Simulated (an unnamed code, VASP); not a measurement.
# Cross-check of CdSe (Cadmoselite) between VASP and the unnamed code

Wanted: the spread between two codes on one cell, functional and k mesh. Valence electrons are named where the data sets of a main pair hold unlike numbers.

Main program and level: unnamed code; plane waves, with VASP 6.6.1 beside it; band structure at r2SCAN0 and band structure at r2SCANh with an exact-exchange share of 0.1.

**1. Set-up**

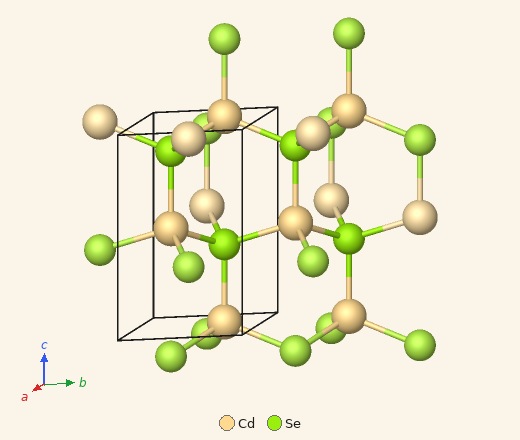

The starting structure, seen slightly off an axis (cadmium orange, selenium green). 1×2×1 cells are drawn. Some periodic images of atoms are drawn too.

Structure file:

```cif
data_structure
_symmetry_space_group_name_H-M 'P6_3mc'
_symmetry_Int_Tables_number 186
_cell_length_a 4.2990
_cell_length_b 4.2990
_cell_length_c 7.0100
_cell_angle_alpha 90.000
_cell_angle_beta 90.000
_cell_angle_gamma 120.000
_cell_volume 112.20
loop_
_atom_site_label
_atom_site_type_symbol
_atom_site_symmetry_multiplicity
_atom_site_Wyckoff_symbol
_atom_site_fract_x
_atom_site_fract_y
_atom_site_fract_z
_atom_site_occupancy
Cd1 Cd 2 b 0.33333 0.66667 0.00000 1
Se1 Se 2 b 0.33333 0.66667 0.37679 1
```

**2. The unnamed code: band structure, r2SCAN0**

The unnamed code runs on its default PAW (the set named soft_2) files.

Levels along a path test the potential and the projectors away from the mesh points.

Contents of input.yaml:

```yaml
crystal:
  lattice:
    - [4.299, 0.0, 0.0]
    - [-2.1495, 3.7230432109, 0.0]
    - [0.0, 0.0, 7.01]
  atoms:
    - { symbol: Cd, position: [0.3333333333, 0.6666666667, 0.0] }
    - { symbol: Cd, position: [0.6666666667, 0.3333333333, 0.5] }
    - { symbol: Se, position: [0.3333333333, 0.6666666667, 0.37679] }
    - { symbol: Se, position: [0.6666666667, 0.3333333333, 0.87679] }
hamiltonian:
  xc: r2scan0
  pseudopotentials: { kind: paw }
kpoints:
  mp_grid: { grid: [4, 4, 2] }
  band_path:
    path:
      - [0.0, 0.0, 0.0]
      - [0.4, 0.0, 0.0]
      - [0.4, 0.2, 0.0]
      - [0.2, 0.2, 0.0]
      - [0.0, 0.0, 0.1]
      - [0.0, 0.0, 0.5]
      - [0.4, 0.0, 0.5]
      - [0.4, 0.2, 0.5]
      - [0.2, 0.2, 0.5]
      - [0.5, 0.0, 0.4]
      - [0.33333, 0.33333, 0.0]
      - [0.33333, 0.33333, 0.5]
    npoints: 1
scf:
  occupations: { method: gaussian, width: 0.02 }
  n_extra_bands: 8
output:
  forces: true
  stress: true
  eigenvalues: true
  write_density: true
  write_potential: true
  elf: true
  volumetric_format: npy
```

Command:

```
$ dft run input.yaml --threads 4 --pin off --max-ram 9216MiB --backend cpu --events-out ev --progress --plain --runs-dir out
```

Numbers of over 12 decimals in the logs are rounded to 6 here.

The program printed:

```text
Warning: output.stress: scf.convergence.dr2_threshold = 1e-7 eV (the SCF's general default) is looser than the 4e-10 eV advised for a printed stress (1e-10 eV for each atom of the cell: 4). What an SCF threshold leaves in a stress goes as its square root, and in the free energy as the threshold itself, and one threshold admits the most on a small cell: [figures from the program's tests cut] Set scf.convergence.dr2_threshold to 4e-10 eV or tighter. The threshold is an SCF's pass mark: one that does not reach it within its budget of iterations ends unconverged, or closes short of it on a stop that the run arms, and scf.convergence.dr2_threshold's page says what that costs each kind of run
Warning: output.stress: scf.exx.energy_threshold = 1e-6 eV is looser than the 4e-8 eV advised for a stress under a hybrid functional (1e-8 eV for each atom of the cell: 4). Every SCF of the exchange loop can meet its threshold on dr2 while the loop round them stops early: no threshold on dr2 bounds what that leaves in the stress. Set scf.exx.energy_threshold to 4e-8 eV or tighter. The threshold is the loop's pass mark: a loop that does not reach it within its budget of cycles ends unconverged, and scf.exx.energy_threshold's page has the law
scf.n_extra_bands = 8 over 36 filled bands (N_el = 72.0): the run solves 44 bands
Engine: dft, x86_64-unknown-linux-gnu
Pseudopotentials: kind: paw
Pseudopotential: Cd, paw, valence charge 20, recommended cutoff 500 eV (meta_gga), Cd.paw
Pseudopotential: Se, paw, valence charge 16, recommended cutoff 500 eV (meta_gga), Se.paw
Functional definition: r2SCAN0
  parameter a = 0.25
  parameter k0 = 0.174
  parameter k1 = 0.065
  parameter a1 = 4.9479
  exchange = (1 - a)*r2scan_x(k0 = k0, k1 = k1, a1 = a1) + a*exact_x
  correlation = r2scan_c
Crystal: 4 atoms, lattice volume = 112.198 Å³
Basis set: ecut = 500 eV, 2851 PW (Γ), exchange–correlation on 128×128×216 points (64 copies of the dense FFT grid, shifted against one another)
Bands: 44, of which v1, the nominal top of the filled ones, is band 36 counted from 1 (35 counted from 0)
Symmetry: 12 space group operations
Space group: P63mc (ITA 186), of the structure as read, at distance tolerance 4.8e-5 Å
k-points: 8 of 32
Non-local potential: Cd, projectors of the file, l = 0: 3, l = 1: 2, l = 2: 2, l = 3: 1
Non-local potential: Se, projectors of the file, l = 0: 2, l = 1: 2, l = 2: 3, l = 3: 1
PAW form: soft (Blöchl's): semilocal exchange-correlation on the pseudo side does not see the compensation charge
PAW frozen core: Cd, regenerated for the run's functional, and the local potential with it (the file was generated under x = pbe(κ = 0.804, μ = 0.219515), c = pbe(β = 0.066725))
PAW frozen core: Se, regenerated for the run's functional, and the local potential with it (the file was generated under x = pbe(κ = 0.804, μ = 0.219515), c = pbe(β = 0.066725))
PAW one-centre angular grid: Cd, 590 points (default); XC on 160 Gauss nodes
PAW one-centre angular grid: Se, 590 points (default); XC on 160 Gauss nodes
Initial density: superposition of atomic densities (neutral atoms: chi_scale 0, normalization atom), corrected by the library's trained network
Initial wavefunctions: pseudopotential atomic-orbital guess
Functional: x = r2scan, c = r2scan; τ floored in thin density (d = 2e-4 eV/Å³), warm-up for x = 0.75 r2scan + 0.25 exact, c = r2scan; τ floored in thin density (d = 2e-4 eV/Å³)
SCF iter   1: F=—  HF=-27495.593329 eV  |F-HF|=—  |Δ(HF+E_count)|=         —  Δρ=5.32e-3  dr2=2.02e-2  dr2_τ=3.25e-2  ethr=1.77e-3  ⟨swp⟩=7.6  Hψ=1442  notcnv=0
preconditioner: auto → none  [insulator: Δε(μ)=1.178 eV  Ē_g=12.843 eV  σ=0.020 eV  W_gap=1.00  n_scr=34 (ndim 8)  ℏωp=21.0 eV  f_vac=0.201  D(μ)=0.00/eV (n_scr^D=0)]
SCF iter   2: F=—  HF=-27495.610598 eV  |F-HF|=—  |Δ(HF+E_count)|=   1.73e-2  Δρ=2.59e-3  dr2=2.89e-3  dr2_τ=8.37e-4  ethr=2.80e-5  ⟨swp⟩=4.6  Hψ=947  notcnv=0  defer=1
SCF iter   3: F=—  HF=-27495.612331 eV  |F-HF|=—  |Δ(HF+E_count)|=   1.73e-3  Δρ=8.54e-4  dr2=4.30e-4  dr2_τ=5.42e-5  ethr=4.01e-6  ⟨swp⟩=3.2  Hψ=718  notcnv=0  defer=1
iter 4 solved again at ethr=8.83e-9 eV; its pass at ethr=5.98e-7 eV (dr2=6.36e-6 eV) is discarded
SCF iter   4: F=-27495.612525 eV  HF=-27495.612528 eV  |F-HF|=2.69e-6  |Δ(HF+E_count)|=   1.97e-4  Δρ=1.01e-4  dr2=7.42e-6  dr2_τ=5.32e-7  ethr=8.83e-9  ⟨swp⟩=4.0  Hψ=1676  notcnv=0
SCF 1 stopped early in 4 iterations: F = -27495.612525 eV  dr2 = 7.42e-6
  greatest PAW one-centre occupation: 1.002 electrons in one spin orbital (limit 2), on the Cd atom at site 1 (counted from 0), in its partial waves of l = 1
Initial density: handed on by an earlier stage of this run
Initial wavefunctions: those handed on with the density
Functional: x = 0.75 r2scan + 0.25 exact, c = r2scan; τ floored in thin density (d = 2e-4 eV/Å³)
Frozen-core exchange: fock
SCF iter   1: F=—  HF=-27493.895053 eV  |F-HF|=—  |Δ(HF+E_count)|=         —  Δρ=3.47e-3  dr2=8.93e-3  dr2_τ=1.66e-3  ethr=1.03e-7  ⟨swp⟩=7.0  Hψ=1759  notcnv=0
preconditioner: auto → none  [insulator: Δε(μ)=2.515 eV  Ē_g=15.259 eV  σ=0.020 eV  W_gap=1.00  n_scr=34 (ndim 8)  ℏωp=21.0 eV  f_vac=0.200  D(μ)=0.00/eV (n_scr^D=0)]
SCF iter   2: F=—  HF=-27493.890912 eV  |F-HF|=—  |Δ(HF+E_count)|=   4.14e-3  Δρ=1.03e-3  dr2=1.69e-3  dr2_τ=1.16e-5  ethr=1.03e-7  ⟨swp⟩=4.0  Hψ=1222  notcnv=0
SCF iter   3: F=—  HF=-27493.901505 eV  |F-HF|=—  |Δ(HF+E_count)|=   1.06e-2  Δρ=7.29e-4  dr2=3.81e-4  dr2_τ=6.73e-6  ethr=1.03e-7  ⟨swp⟩=4.0  Hψ=1273  notcnv=0
SCF iter   4: F=—  HF=-27493.901467 eV  |F-HF|=—  |Δ(HF+E_count)|=   3.83e-5  Δρ=1.37e-4  dr2=5.56e-5  dr2_τ=9.73e-7  ethr=1.03e-7  ⟨swp⟩=4.0  Hψ=1011  notcnv=0
SCF iter   5: F=—  HF=-27493.901732 eV  |F-HF|=—  |Δ(HF+E_count)|=   2.65e-4  Δρ=1.44e-4  dr2=1.97e-5  dr2_τ=1.35e-7  ethr=1.44e-8  ⟨swp⟩=4.1  Hψ=1010  notcnv=0
SCF iter   6: F=-27493.901728 eV  HF=-27493.901728 eV  |F-HF|=4.04e-8  |Δ(HF+E_count)|=   4.09e-6  Δρ=1.89e-5  dr2=1.60e-6  dr2_τ=1.75e-8  ethr=1.44e-8  ⟨swp⟩=3.0  Hψ=852  notcnv=0
SCF 2 stopped early in 6 iterations: F = -27493.901728 eV  dr2 = 1.60e-6
  Residual-converged pass: ⟨swp⟩=3.0  Hψ=829  notcnv=0  max |occ|·‖R‖ = 5.7e-6 eV (tolerance 6.7e-6 eV)  dr2=1.60e-6  dr2_τ=1.76e-8  dr2_onsite=3.63e-8  max |Δocc| = 0.0e0
hybrid outer 1: dexx = +1.246e-2 eV, tail = 5.57e-5 eV
Frozen-core exchange: fock
SCF iter   1: F=—  HF=-27493.902074 eV  |F-HF|=—  |Δ(HF+E_count)|=         —  Δρ=4.35e-5  dr2=8.11e-7  dr2_τ=5.48e-7  ethr=3.87e-7  ⟨swp⟩=4.2  Hψ=781  notcnv=0
preconditioner: auto → none  [insulator: Δε(μ)=2.577 eV  Ē_g=15.228 eV  σ=0.020 eV  W_gap=1.00  n_scr=34 (ndim 8)  ℏωp=21.0 eV  f_vac=0.201  D(μ)=0.00/eV (n_scr^D=0)]
SCF iter   2: F=—  HF=-27493.902075 eV  |F-HF|=—  |Δ(HF+E_count)|=   1.32e-6  Δρ=1.40e-5  dr2=2.32e-7  dr2_τ=1.92e-8  ethr=9.58e-10  ⟨swp⟩=4.0  Hψ=1190  notcnv=0
SCF iter   3: F=—  HF=-27493.902076 eV  |F-HF|=—  |Δ(HF+E_count)|=   6.33e-7  Δρ=6.03e-6  dr2=2.43e-8  dr2_τ=3.31e-9  ethr=1.49e-10  ⟨swp⟩=3.2  Hψ=965  notcnv=0  defer=1
SCF iter   4: F=—  HF=-27493.902076 eV  |F-HF|=—  |Δ(HF+E_count)|=   2.46e-8  Δρ=2.54e-6  dr2=8.70e-9  dr2_τ=5.83e-10  ethr=2.70e-11  ⟨swp⟩=3.4  Hψ=887  notcnv=0  defer=1
SCF iter   5: F=-27493.902076 eV  HF=-27493.902076 eV  |F-HF|=4.37e-10  |Δ(HF+E_count)|=  8.08e-10  Δρ=8.28e-7  dr2=6.11e-10  dr2_τ=5.49e-11  ethr=8.94e-12  ⟨swp⟩=3.0  Hψ=689  notcnv=0
SCF 3 converged in 5 iterations: F = -27493.902076 eV  dr2 = 6.11e-10
  Residual-converged pass: ⟨swp⟩=3.0  Hψ=807  notcnv=0  max |occ|·‖R‖ = 5.2e-7 eV (tolerance 6.3e-7 eV)  dr2=5.96e-10  dr2_τ=5.08e-11  dr2_onsite=2.94e-10  max |Δocc| = 0.0e0
hybrid outer 2: dexx = +1.016e-6 eV, tail = 4.65e-8 eV, Δε = 1.96e-3 eV (about 7.68e-5 eV left of the loop's levels), ΔF = 1.35e-3 eV/Å (tail 7.33e-4)
NSCF: frozen V_eff on 12 k-points
hybrid SCF converged: 2 outer / 11 inner (+4 warm-up), last move |dexx| = 1.02e-6 eV, tail = 4.65e-8 eV
Stability not checked: this state was not tested for a lower state beside it, because the functional holds exact exchange (a hybrid, or Hartree-Fock), whose exchange loop this test does not read (fock_operator; see scf.lower_state_search)
Free energy (F): -27493.902076 eV
Frozen-core exchange: fock
Harris-Foulkes:  -27493.902076 eV  (|F-HF|=4.37e-10)
Internal energy: -27493.902076 eV  (E = F + TS)
E sigma→0 (E₀):  -27493.902076 eV
Fermi energy:    7.683645 eV
--- Per-component energies (eV) ---
  E_band       = -2070.075115
  E_kinetic    = 1251.029857
  E_local      = -12775.741338  (includes V_loc(G=0)·N_el)
  E_nonlocal   = -1122.730819
  E_hartree    = 6084.748748
  E_xc         = -413.220377
  E_vxc        = -536.215918  (∫ρ·V_xc dr)
  E_exx        = -343.599514  (= α·E_x^exact, valence–valence)
  E_paw        = -11837.072651  (= ΣΔE_a)
  E_vpaw       = -399.127586  (= ΣTr[D̂ρ^β])
  E_aug_tail   = -0.000413  (compensation charges beyond the density's cutoff)
  E_vtau       = 30.409810  (kinetic-family band-sum trace: ∫τ·v_τ [+ j·A + Jᵃ·Aᵃ] dr)
  E_ewald      = -8330.869200
  E_core_change = -6.446369  (= ΣΔE_core)
  E_smearing   = -0.000000  (= −TS)
  E_closure    = -0.000001  (closes the sum)
  Σ components = -27493.902076   (vs F -27493.902076, Δ=-3.64e-12)
--- Forces (eV/Å), atoms counted from 1 ---
  atom   1  Cd     0.00000000    -0.00000000     0.04152770
  atom   2  Cd     0.00000000     0.00000000     0.04152770
  atom   3  Se    -0.00000000    -0.00000000    -0.04153817
  atom   4  Se     0.00000000     0.00000000    -0.04153817
  max |Σ_I F_I| component: 2.09e-5 eV/Å
--- Stress (GPa, compression-positive) ---
        1.168110       0.000000      -0.000000
        0.000000       1.168110       0.000000
        0.000000       0.000000       0.701041
  P = ⅓ Tr σ = 1.0124 GPa (10.124 kbar)
--- Band table (eV; the first three rows and the last of 8) ---
  k-point 0: bands = [... 32 lower, 5.5576, 6.3557, 6.3950, 6.3950, 8.9722, 10.5515, 14.3451, 14.3451, ... 4 higher]
  k-point 1: bands = [... 32 lower, 5.9574, 5.9574, 5.9574, 5.9574, 10.7267, 10.7267, 14.2601, 14.2601, ... 4 higher]
  k-point 2: bands = [... 32 lower, 4.1774, 4.8977, 5.8524, 5.9702, 10.9265, 11.8415, 13.5073, 14.3233, ... 4 higher]
  k-point 7: bands = [... 32 lower, 4.1371, 4.1371, 5.0974, 5.0974, 12.1049, 12.1049, 13.9228, 13.9228, ... 4 higher]
```

It took 2.7 min on 4 threads of AMD EPYC 7571, shared host; peak memory 1.7 GiB; 9.9 min of CPU time.

[end of part 1 of 3]

[Lines on the potential files, build, host, timing and source positions are cut from VASP's logs without a mark.]

[Logs are printed without paths, hosts, clocks, repeated set-up lines and the standing remarks that a program may print on its own settings, such as how far it seeks lower states.]

[Hosts, paths, dates, database ids (printed as entryN), source tags and the programs' standing remarks are cut or masked in the printed files.]
